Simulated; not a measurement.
**LiPF6: energies, forces and stress near the listed structure**

How do energy, forces, pressure and gap of LiPF6 change under further strains and shifts, other functionals? Each case is one self-consistent run.

Method: DFT PBE, scalar-relativistic, plane waves, PAW.

### Step 1. The starting structure

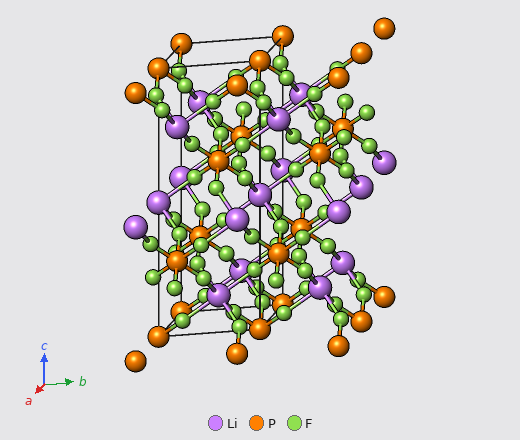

Start, viewed slightly off an axis; lithium purple, phosphorus orange, fluorine green. 2×2×1 cells are drawn. Atoms on the faces are drawn again on the opposite ones. The cell drawn here is the conventional one.

Structure file:

```
Li P F
1.0
     2.40126    1.38637    4.15377
    -2.40126    1.38637    4.15377
     0.00000   -2.77274    4.15377
Li P F
1 1 6
Direct
  0.50000 0.50000 0.50000
  0.00000 0.00000 0.00000
  0.67392 0.88306 0.21863
  0.88306 0.21863 0.67392
  0.21863 0.67392 0.88306
  0.11694 0.78137 0.32608
  0.78137 0.32608 0.11694
  0.32608 0.11694 0.78137
```

The structure comes from the Materials Project (structure only).

### Step 2. A change within the space group

Against the listed cell: strain xx, yy, zz, yz, xz, xy = +1.2, +1.2, -7.8, +0.0, +0.0, +0.0 %; atoms moved by 0.25 Å root mean square, at most 0.29 Å.

input.yaml reads:

```yaml
crystal:
  lattice:
    - [2.4300541639, 1.4029924256, 3.8297387668]
    - [-2.4300541639, 1.4029924256, 3.8297387668]
    - [0.0, -2.8059848513, 3.8297387668]
  atoms:
    - { symbol: Li, position: [0.5, 0.5, 0.5] }
    - { symbol: P, position: [0.0, 0.0, 0.0] }
    - { symbol: F, position: [0.6274992768, 0.8495506526, 0.2461865484] }
    - { symbol: F, position: [0.8495506526, 0.2461865484, 0.6274992768] }
    - { symbol: F, position: [0.2461865484, 0.6274992768, 0.8495506526] }
    - { symbol: F, position: [0.1504493474, 0.7538134516, 0.3725007232] }
    - { symbol: F, position: [0.7538134516, 0.3725007232, 0.1504493474] }
    - { symbol: F, position: [0.3725007232, 0.1504493474, 0.7538134516] }
basis:
  ecutwfc: 420
kpoints:
  mp_grid: { grid: [6, 6, 6] }
hamiltonian:
  xc: pbe
scf:
  occupations: { method: gaussian, width: 0.02 }
output:
  forces: true
  stress: true
  eigenvalues: true
  populations: true
```

Launch:

```console
$ dft run input.yaml --threads 1 --pin off --max-ram 2560MiB --backend cpu --events-out ev --progress --plain --runs-dir out
```

Output, shortened:

```text
Warning: RAYON_NUM_THREADS=1 ignored (pool sized by the plan → 1); use --threads N
[...]
Pseudopotentials: kind: paw
Pseudopotential: Li, paw, valence charge 3, recommended cutoff 420 eV (normal), Li.paw
Pseudopotential: P, paw, valence charge 5, recommended cutoff 420 eV (normal), P.paw
Pseudopotential: F, paw, valence charge 7, recommended cutoff 420 eV (normal), F.paw
Functional definition: PBE
[...]
Crystal: 8 atoms, lattice volume = 78.341 Å³
Basis set: ecut = 420 eV, 1495 PW (Γ), exchange–correlation on 64×64×64 points (8 copies of the dense FFT grid, shifted against one another)
Bands: 33, of which v1, the nominal top of the filled ones, is band 25 counted from 1 (24 counted from 0)
Symmetry: 6 space group operations
Space group: R-3 (ITA 148), of the structure as read, at distance tolerance 4.3e-5 Å
k-points: 40 of 216
[...]
SCF iter   1: F=—  HF=-5810.310621 eV  |F-HF|=—  |Δ(HF+E_count)|=         —  Δρ=4.43e-3  dr2=4.61e-3  ethr=1.77e-3  ⟨swp⟩=7.0  Hψ=6804  notcnv=0  defer=1
[...]
SCF iter   6: F=-5810.309812 eV  HF=-5810.309812 eV  |F-HF|=2.29e-8  |Δ(HF+E_count)|=   7.24e-9  Δρ=7.13e-6  dr2=1.70e-8  ethr=2.00e-10  ⟨swp⟩=8.8  Hψ=7548  notcnv=0
[...]
SCF converged after 6 iterations
Free energy (F): -5810.309812 eV
[...]
E sigma→0 (E₀):  -5810.309812 eV
Fermi energy:    2.934015 eV
[...]
--- Forces (eV/Å), atoms counted from 1 ---
  atom   1  Li     0.00000000     0.00000000    -0.00000000
  atom   2  P      0.00000000     0.00000000    -0.00000000
  atom   3  F      0.52368578     4.50031173     3.79484081
  atom   4  F      3.63554140    -2.70368105     3.79484081
  atom   5  F     -4.15922718    -1.79663068     3.79484081
  atom   6  F     -3.63554140     2.70368105    -3.79484081
  atom   7  F      4.15922718     1.79663068    -3.79484081
  atom   8  F     -0.52368578    -4.50031173    -3.79484081
[...]
--- Stress (GPa, compression-positive) ---
       -9.441407      -0.000005      -0.000000
        0.000005      -9.441407      -0.000000
       -0.000000      -0.000000      -4.394968
  P = ⅓ Tr σ = -7.7593 GPa (-77.593 kbar)
--- Band table (eV; the first three rows and the last of 40) ---
[...]
--- Löwdin populations: 8 sites ---
  site symbol       q [e]
     0     Li      2.2596
     1      P      2.9652
     2      F      7.4077
     3      F      7.4077
     4      F      7.4077
     5      F      7.4077
     6      F      7.4077
     7      F      7.4077
  spilling = 0.006575 (of n_electrons = 50.000000)
```

Wall time 11 s (1 thread of Intel Xeon at 2.70GHz, shared host); peak memory 0.4 GiB.

Site by site:

```tsv
atom	Löwdin electrons
Li1	2.26
P2	2.97
F3	7.41
F4	7.41
F5	7.41
F6	7.41
F7	7.41
F8	7.41
```

The Löwdin counts miss 0.33 of the 50 electrons, which the atomic orbitals do not span, so they are no charges.

### Step 3. The same system, input altered

input.yaml: that of step 2 with these lines changed.

```diff
@@ -22,6 +22,6 @@
   occupations: { method: gaussian, width: 0.02 }
+  max_iter: 3
 output:
   forces: true
+  eigenvalues: true
   stress: true
-  eigenvalues: true
-  populations: true
```

Launch:

```console
$ dft run input.yaml --threads 1 --pin off --max-ram 2560MiB --backend cpu --events-out ev --progress --plain --runs-dir out
```

Output:

```text
Warning: RAYON_NUM_THREADS=1 ignored (pool sized by the plan → 1); use --threads N
Engine: dft, x86_64-unknown-linux-gnu
Pseudopotentials: kind: paw
Pseudopotential: Li, paw, valence charge 3, recommended cutoff 420 eV (normal), Li.paw
Pseudopotential: P, paw, valence charge 5, recommended cutoff 420 eV (normal), P.paw
Pseudopotential: F, paw, valence charge 7, recommended cutoff 420 eV (normal), F.paw
Functional definition: PBE
  parameter kappa = 0.804
  parameter beta = 0.06672455060314922
  exchange = pbe_x(kappa = kappa, mu = beta*pi^2/3)
  correlation = pbe_c(beta = beta)
Crystal: 8 atoms, lattice volume = 78.341 Å³
Basis set: ecut = 420 eV, 1495 PW (Γ), exchange–correlation on 64×64×64 points (8 copies of the dense FFT grid, shifted against one another)
Bands: 33, of which v1, the nominal top of the filled ones, is band 25 counted from 1 (24 counted from 0)
Symmetry: 6 space group operations
Space group: R-3 (ITA 148), of the structure as read, at distance tolerance 4.3e-5 Å
k-points: 40 of 216
Non-local potential: Li, projectors of the file, l = 0: 3, l = 1: 2, l = 2: 1
Non-local potential: P, projectors of the file, l = 0: 2, l = 1: 2, l = 2: 2
Non-local potential: F, projectors of the file, l = 0: 2, l = 1: 2, l = 2: 1
PAW form: soft (Blöchl's): semilocal exchange-correlation on the pseudo side does not see the compensation charge
PAW one-centre angular grid: Li, 110 points (default); XC on 64 Gauss nodes
PAW one-centre angular grid: P, 110 points (default); XC on 64 Gauss nodes
PAW one-centre angular grid: F, 110 points (default); XC on 64 Gauss nodes
Initial density: superposition of atomic densities (neutral atoms: chi_scale 0, normalization atom), corrected by the library's trained network
Initial wavefunctions: pseudopotential atomic-orbital guess
Functional: x = pbe(κ = 0.804, μ = 0.2195149727645171), c = pbe(β = 0.06672455060314922)
SCF iter   1: F=—  HF=-5810.308346 eV  |F-HF|=—  |Δ(HF+E_count)|=         —  Δρ=4.39e-3  dr2=4.55e-3  ethr=1.77e-3  ⟨swp⟩=6.6  Hψ=15165  notcnv=0
preconditioner: auto → none  [insulator: Δε(μ)=3.220 eV  Ē_g=17.937 eV  σ=0.020 eV  W_gap=1.00  n_scr=14 (ndim 8)  ℏωp=29.1 eV  f_vac=0.096  D(μ)=0.00/eV (n_scr^D=0)  ε∞_Penn≈3.6]
SCF iter   2: F=—  HF=-5810.309176 eV  |F-HF|=—  |Δ(HF+E_count)|=   8.31e-4  Δρ=1.98e-3  dr2=7.67e-4  ethr=9.10e-6  ⟨swp⟩=5.0  Hψ=7502  notcnv=0
SCF iter   3: F=—  HF=-5810.309854 eV  |F-HF|=—  |Δ(HF+E_count)|=   6.78e-4  Δρ=6.37e-4  dr2=2.44e-4  ethr=1.53e-6  ⟨swp⟩=5.0  Hψ=7092  notcnv=0
Error: did not converge after 3 iterations: dr2 = 2.44e-4 (threshold 1.00e-7), under the density mixer `msr1`, which `scf.mixing.algorithm: auto` chose by the deck's other keys (type `scf.mixing.algorithm: msr1` to keep it); raise `scf.max_iter`, which need not help a stalled SCF, or adjust the mixing (`scf.mixing`) or, under a smearing, its width (`scf.occupations.width`, in either direction: another width is another result); this SCF holds its density and magnetisation to the symmetry operations that it keeps, and cannot end on a state that breaks one of them: if the state sought breaks one, re-run with `crystal.symmetry.detect: false`, without `crystal.symmetry.time_reversal: true`, on a non-collinear deck whose state breaks time reversal, with `crystal.symmetry.time_reversal: false` beside it (there exact exchange or a DFT+U term alone can polarise the run; a magnetic state wants starting moments), where the deck allows it (that run may end on another state, and need not converge either); this run sums exchange and correlation on more points than the dense box has (`basis.xc_grid`), where a deck that converges on the dense box may not converge: try another level (where the key is left out runs that use forces, runs that use the stress, dielectric runs by a finite field, finite-displacement phonons, runs of phonons.displacement_patterns under a GGA or a meta-GGA, phonons by method: dfpt, dielectric runs by the response, runs on support functions, runs on PAW files under a meta-GGA or a hybrid on one, runs at kind: all_electron or under a hybrid on a GGA, runs under a text's formulas of a gradient, and runs on PAW files that evaluate rPW86 or Becke's exchange or LYP's correlation can take a finer level, which can go by the root key accuracy; a number is taken as typed), or, where it is served, `1`, the dense box, on which forces and the stress change with where the atoms sit on the grid; a lower level also moves a field's Born charges, by the response (dielectric, § Limitations, in the input reference) or by a finite field; under a meta-GGA, try another mixer (`scf.mixing.algorithm: anderson` or `broyden`); mind that the stability of the state on which such a run converges can go unchecked at the default of `scf.lower_state_search`; see `basis.xc_grid`, Limitations — the other mixer that `auto` picks from is left to try (`scf.mixing.algorithm: broyden`); it can need more iterations, either can converge an SCF that the other leaves open, and the two can end on different states; the input reference at `scf.mixing.algorithm` says more, and from which start to try it
```

Run time: 5.3 s. Hardware: 1 thread of Intel Xeon at 2.70GHz, shared host; peak memory 0.35 GiB.

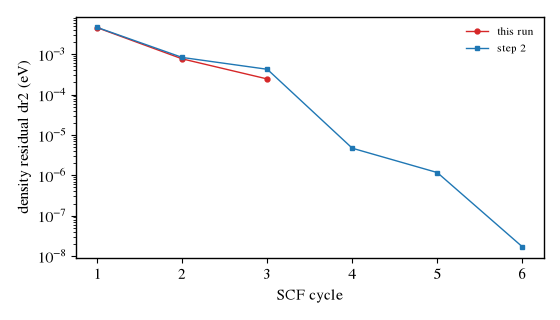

Convergence of the two runs.

### Step 4. Diagnosis

After 3 cycles the loop was ended unconverged. The density residual dr2 fell from 0.00455 to 2.4e-4 eV (threshold 1.0e-7) and was still falling. Nothing that it prints is a result.

In the input, scf.max_iter is 3. The limit on iterations ended the loop before it was done.

Fix: delete scf.max_iter (the default then holds).

[end of part 1 of 2]
